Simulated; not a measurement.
# WCl (quartet): B2PLYP, RPA-PBE over vertical spin and charge gaps, def2-TZVPP

Aim: run WCl (quartet) with these functionals over vertical spin and charge gaps, and hold them against the top wave-function level at the same points.

Method: def2-TZVPP, all electrons in the functionals, frozen cores in the correlation of double hybrids and RPA; program: unnamed code, Gaussian basis.

Plan: B2PLYP, RPA-PBE, at charge 0, quartet; charge 0, doublet; charge 0, sextet; charge 1, triplet; charge 1, quintet.

7 further runs of the same task are left out: 2 for a known fault of the program, 5 set aside as unsound or not needed.

## 1. The geometry

The geometry is a PBE0/def2-TZVP stationary point (not a proven minimum). No spin-orbit coupling is included. Elements past krypton take def2 core potentials.

2 atoms, charge 0, spin multiplicity 4.

Atoms are counted from 1 here; the program's logs count them from 0.

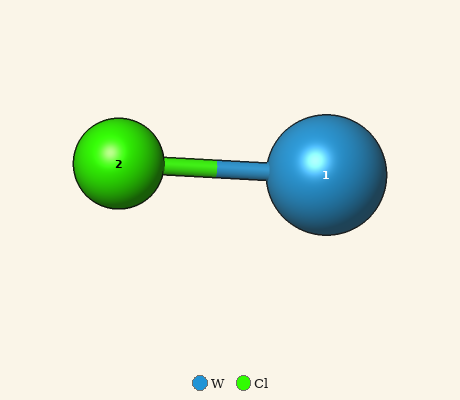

The structure; tungsten blue, chlorine green; atoms are numbered from 1 in the order of the file.

No dispersion term is added.

The geometry shown and the zero of energy belong to the point charge 0, quartet. The yardstick, UCCSD(T), and other wave-function levels (R restricted, U unrestricted, valence and pair active spaces) come from earlier runs.

## 2. B2PLYP, charge 0, quartet

Input file in.yaml:

```yaml
crystal:
  periodic: [false, false, false]
  atoms:
    - {symbol: W, position_ang: [0.000000, 0.000000, 0.000000]}
    - {symbol: Cl, position_ang: [0.000000, 0.000000, 2.233000]}
basis:
  gaussian: {orbitals: def2-TZVPP}
magnetization: {spin_polarized: true, initial_magnetization: 3}
hamiltonian: {xc: {name: B2PLYP}}
correlation: {electrons: outside_noble_gas}
```

Started as:

```
$ dft run in.yaml --threads 2 --pin off --events-out ev --progress --plain --max-ram 16896MiB --backend cuda --devices 0, --max-vram 18GiB
```

Log:

```text
Functional definition: B2PLYP
  name "B2PLYP"
  cite "Grimme, J. Chem. Phys. 124, 034108 (2006) doi:10.1063/1.2148954"
  cite "Becke, Phys. Rev. A 38, 3098 (1988) doi:10.1103/PhysRevA.38.3098"
  cite "Lee, Yang & Parr, Phys. Rev. B 37, 785 (1988) doi:10.1103/PhysRevB.37.785"
  parameter a = 0.53
  parameter c = 0.27
  exchange = (1 - a)*b88_x + a*exact_x
  correlation = (1 - c)*lyp_c + c*(mp2_os + mp2_ss)
620 factors; integrals over basis functions are off by at most 1.0e-3 eV
mean field evaluation 1: about -14333.3181 eV, gradient 1.0e1 eV
mean field evaluation 2: about -14333.4066 eV, gradient 1.0e1 eV
mean field evaluation 4: about -14334.1731 eV, gradient 2.4e0 eV
mean field evaluation 8: about -14334.2926 eV, gradient 3.9e-1 eV
mean field evaluation 16: about -14334.3269 eV, gradient 5.9e-2 eV
mean field evaluation 32: about -14334.3274 eV, gradient 1.2e-5 eV
mean field evaluation 64: about -14334.3274 eV, gradient 2.4e-5 eV
mean field evaluation 96: about -14334.4438 eV, gradient 8.0e-1 eV
mean field -14334.45253302 eV, -526.7814143476 hartree, gradient 3.4e-6 eV, S^2 4.416260; 12 other end points of the search recorded, 0 dependent functions left out
9 core orbitals not correlated: weight in the atoms' cores, before any rotation towards them, 0.998 or more for the frozen orbitals, at most 0.001 for the correlated occupied ones
reference -14334.45264781 eV, -526.7814185661 hartree; 8, 5 occupied and 81, 84 virtual orbitals, 620 factors
second order -10.27669790 eV of doubles, -0.00000000 eV of singles
Total energy: -14337.22735625 eV, -526.8833872203 hartree
```

Run time: 13 s. Hardware: 1 × H100 (card shared with other runs) with 2 threads of AMD EPYC 7R13, shared host; peak host memory 0.83 GiB.

From the report: ⟨S²⟩ of the determinant 4.416 (pure quartet: 3.75). The determinant is far from a pure spin state, so its energy mixes those of several spin states (harmless only where they are near-degenerate, as at dissociation).

## 3. B2PLYP, charge 0, doublet

Edit in.yaml of step 2 so:

```diff
@@ -7,3 +7,3 @@
   gaussian: {orbitals: def2-TZVPP}
-magnetization: {spin_polarized: true, initial_magnetization: 3}
+magnetization: {spin_polarized: true, initial_magnetization: 1}
 hamiltonian: {xc: {name: B2PLYP}}
```

The command is unchanged.

Log:

```text
Functional definition: B2PLYP
  name "B2PLYP"
  cite "Grimme, J. Chem. Phys. 124, 034108 (2006) doi:10.1063/1.2148954"
  cite "Becke, Phys. Rev. A 38, 3098 (1988) doi:10.1103/PhysRevA.38.3098"
  cite "Lee, Yang & Parr, Phys. Rev. B 37, 785 (1988) doi:10.1103/PhysRevB.37.785"
  parameter a = 0.53
  parameter c = 0.27
  exchange = (1 - a)*b88_x + a*exact_x
  correlation = (1 - c)*lyp_c + c*(mp2_os + mp2_ss)
620 factors; integrals over basis functions are off by at most 1.0e-3 eV
mean field evaluation 1: about -14331.7231 eV, gradient 1.1e1 eV
mean field evaluation 2: about -14331.7929 eV, gradient 1.1e1 eV
mean field evaluation 4: about -14332.3475 eV, gradient 2.8e0 eV
mean field evaluation 8: about -14332.4288 eV, gradient 4.3e-1 eV
mean field evaluation 16: about -14332.5545 eV, gradient 1.2e-1 eV
mean field evaluation 32: about -14333.8750 eV, gradient 2.4e-6 eV
mean field evaluation 64: about -14332.8883 eV, gradient 2.6e-6 eV
mean field evaluation 96: about -14333.6134 eV, gradient 7.7e-1 eV
mean field evaluation 128: about -14332.9094 eV, gradient 4.8e-1 eV
mean field evaluation 160: about -14333.7264 eV, gradient 7.7e-1 eV
mean field evaluation 192: about -14333.8739 eV, gradient 9.1e-2 eV
mean field evaluation 224: about -14333.8722 eV, gradient 3.4e-1 eV
mean field -14333.87502325 eV, -526.7601912548 hartree, gradient 2.7e-6 eV, S^2 2.483553; 17 other end points of the search recorded, 0 dependent functions left out
9 core orbitals not correlated: weight in the atoms' cores, before any rotation towards them, 0.999 or more for the frozen orbitals, at most 0.001 for the correlated occupied ones
reference -14333.87513902 eV, -526.7601955096 hartree; 7, 6 occupied and 82, 83 virtual orbitals, 620 factors
second order -10.45736916 eV of doubles, -0.00000000 eV of singles
Total energy: -14336.69862870 eV, -526.8639568412 hartree
```

Run time: 10 s. Hardware: 1 × H100 (card shared with other runs) with 2 threads of AMD EPYC 7R13, shared host; peak host memory 0.82 GiB.

From the report: ⟨S²⟩ of the determinant 2.484 (pure doublet: 0.75). The determinant is far from a pure spin state, so its energy mixes those of several spin states (harmless only where they are near-degenerate, as at dissociation).

From charge 0, quartet: +0.529 eV.

## 4. B2PLYP, charge 0, sextet

Edit in.yaml of step 3 so:

```diff
@@ -7,3 +7,3 @@
   gaussian: {orbitals: def2-TZVPP}
-magnetization: {spin_polarized: true, initial_magnetization: 1}
+magnetization: {spin_polarized: true, initial_magnetization: 5}
 hamiltonian: {xc: {name: B2PLYP}}
```

Launched as before.

Log:

```text
Functional definition: B2PLYP
  name "B2PLYP"
  cite "Grimme, J. Chem. Phys. 124, 034108 (2006) doi:10.1063/1.2148954"
  cite "Becke, Phys. Rev. A 38, 3098 (1988) doi:10.1103/PhysRevA.38.3098"
  cite "Lee, Yang & Parr, Phys. Rev. B 37, 785 (1988) doi:10.1103/PhysRevB.37.785"
  parameter a = 0.53
  parameter c = 0.27
  exchange = (1 - a)*b88_x + a*exact_x
  correlation = (1 - c)*lyp_c + c*(mp2_os + mp2_ss)
620 factors; integrals over basis functions are off by at most 1.0e-3 eV
mean field evaluation 1: about -14333.9961 eV, gradient 1.2e1 eV
mean field evaluation 2: about -14334.1102 eV, gradient 1.2e1 eV
mean field evaluation 4: about -14335.1909 eV, gradient 1.9e0 eV
mean field evaluation 8: about -14335.2607 eV, gradient 3.4e-1 eV
mean field evaluation 16: about -14335.2627 eV, gradient 2.3e-3 eV
mean field evaluation 32: about -14335.2579 eV, gradient 4.8e-1 eV
mean field -14335.26265182 eV, -526.8111856644 hartree, gradient 3.5e-6 eV, S^2 8.759074; 2 other end points of the search recorded, 0 dependent functions left out
9 core orbitals not correlated: weight in the atoms' cores, before any rotation towards them, 0.998 or more for the frozen orbitals, at most 0.002 for the correlated occupied ones
reference -14335.26277048 eV, -526.8111900250 hartree; 9, 4 occupied and 80, 85 virtual orbitals, 620 factors
second order -9.51563694 eV of doubles, -0.00000000 eV of singles
Total energy: -14337.83199245 eV, -526.9056071910 hartree
```

Wall time 1.7 s (1 × H100 (card shared with other runs) with 2 threads of AMD EPYC 7R13, shared host); peak host memory 0.82 GiB.

From the report: ⟨S²⟩ of the determinant 8.759 (pure sextet: 8.75).

From charge 0, quartet: -0.605 eV.

## 5. B2PLYP, charge 1, triplet

Edit in.yaml of step 4 so:

```diff
@@ -7,3 +7,4 @@
   gaussian: {orbitals: def2-TZVPP}
-magnetization: {spin_polarized: true, initial_magnetization: 5}
+total_charge: 1
+magnetization: {spin_polarized: true, initial_magnetization: 2}
 hamiltonian: {xc: {name: B2PLYP}}
```

The command is unchanged.

Log:

```text
Functional definition: B2PLYP
  name "B2PLYP"
  cite "Grimme, J. Chem. Phys. 124, 034108 (2006) doi:10.1063/1.2148954"
  cite "Becke, Phys. Rev. A 38, 3098 (1988) doi:10.1103/PhysRevA.38.3098"
  cite "Lee, Yang & Parr, Phys. Rev. B 37, 785 (1988) doi:10.1103/PhysRevB.37.785"
  parameter a = 0.53
  parameter c = 0.27
  exchange = (1 - a)*b88_x + a*exact_x
  correlation = (1 - c)*lyp_c + c*(mp2_os + mp2_ss)
620 factors; integrals over basis functions are off by at most 1.0e-3 eV
mean field evaluation 1: about -14320.0297 eV, gradient 3.0e1 eV
mean field evaluation 2: about -14320.1666 eV, gradient 2.9e1 eV
mean field evaluation 4: about -14324.1151 eV, gradient 9.9e0 eV
mean field evaluation 8: about -14324.6544 eV, gradient 7.6e-1 eV
mean field evaluation 16: about -14324.6604 eV, gradient 7.7e-3 eV
mean field evaluation 32: about -14326.5555 eV, gradient 1.4e-1 eV
mean field evaluation 64: about -14325.9040 eV, gradient 5.2e-3 eV
mean field evaluation 96: about -14326.4812 eV, gradient 7.9e-3 eV
mean field evaluation 128: about -14326.4796 eV, gradient 9.6e-2 eV
mean field evaluation 160: about -14326.5438 eV, gradient 6.7e-1 eV
mean field evaluation 192: about -14326.5559 eV, gradient 9.2e-2 eV
mean field evaluation 224: about -14326.4078 eV, gradient 2.9e-1 eV
mean field evaluation 256: about -14247.2061 eV, gradient 7.2e1 eV
mean field -14326.55634814 eV, -526.4912349056 hartree, gradient 1.1e-7 eV, S^2 2.972115; 17 other end points of the search recorded, 0 dependent functions left out
9 core orbitals not correlated: weight in the atoms' cores, before any rotation towards them, 0.998 or more for the frozen orbitals, at most 0.001 for the correlated occupied ones
reference -14326.55646990 eV, -526.4912393800 hartree; 7, 5 occupied and 82, 84 virtual orbitals, 620 factors
second order -9.79084001 eV of doubles, -0.00000000 eV of singles
Total energy: -14329.19999670 eV, -526.5883871982 hartree
```

Run time: 17 s. Hardware: 1 × H100 (card shared with other runs) with 2 threads of AMD EPYC 7R13, shared host; peak host memory 0.82 GiB.

From the report: ⟨S²⟩ of the determinant 2.972 (pure triplet: 2.00). The determinant is far from a pure spin state, so its energy mixes those of several spin states (harmless only where they are near-degenerate, as at dissociation).

From charge 0, quartet: +8.027 eV.

## 6. B2PLYP, charge 1, quintet

Edit in.yaml of step 5 so:

```diff
@@ -8,3 +8,3 @@
 total_charge: 1
-magnetization: {spin_polarized: true, initial_magnetization: 2}
+magnetization: {spin_polarized: true, initial_magnetization: 4}
 hamiltonian: {xc: {name: B2PLYP}}
```

The command is unchanged.

Log:

```text
Functional definition: B2PLYP
  name "B2PLYP"
  cite "Grimme, J. Chem. Phys. 124, 034108 (2006) doi:10.1063/1.2148954"
  cite "Becke, Phys. Rev. A 38, 3098 (1988) doi:10.1103/PhysRevA.38.3098"
  cite "Lee, Yang & Parr, Phys. Rev. B 37, 785 (1988) doi:10.1103/PhysRevB.37.785"
  parameter a = 0.53
  parameter c = 0.27
  exchange = (1 - a)*b88_x + a*exact_x
  correlation = (1 - c)*lyp_c + c*(mp2_os + mp2_ss)
620 factors; integrals over basis functions are off by at most 1.0e-3 eV
mean field evaluation 1: about -14322.9005 eV, gradient 2.8e1 eV
mean field evaluation 2: about -14323.0421 eV, gradient 2.7e1 eV
mean field evaluation 4: about -14326.6597 eV, gradient 5.5e0 eV
mean field evaluation 8: about -14326.8623 eV, gradient 6.2e-1 eV
mean field evaluation 16: about -14326.8698 eV, gradient 1.5e-3 eV
mean field evaluation 32: about -14326.9154 eV, gradient 7.4e-1 eV
mean field evaluation 64: about -14327.3009 eV, gradient 1.2e0 eV
mean field -14327.42992455 eV, -526.5233382463 hartree, gradient 2.0e-6 eV, S^2 6.025184; 8 other end points of the search recorded, 0 dependent functions left out
9 core orbitals not correlated: weight in the atoms' cores, before any rotation towards them, 0.998 or more for the frozen orbitals, at most 0.001 for the correlated occupied ones
reference -14327.43004772 eV, -526.5233427727 hartree; 8, 4 occupied and 81, 85 virtual orbitals, 620 factors
second order -9.37225545 eV of doubles, -0.00000000 eV of singles
Total energy: -14329.96055669 eV, -526.6163372622 hartree
```

Wall time 5.5 s (1 × H100 (card shared with other runs) with 2 threads of AMD EPYC 7R13, shared host); peak host memory 0.82 GiB.

From the report: ⟨S²⟩ of the determinant 6.025 (pure quintet: 6.00).

From charge 0, quartet: +7.267 eV.

[end of part 1 of 2]
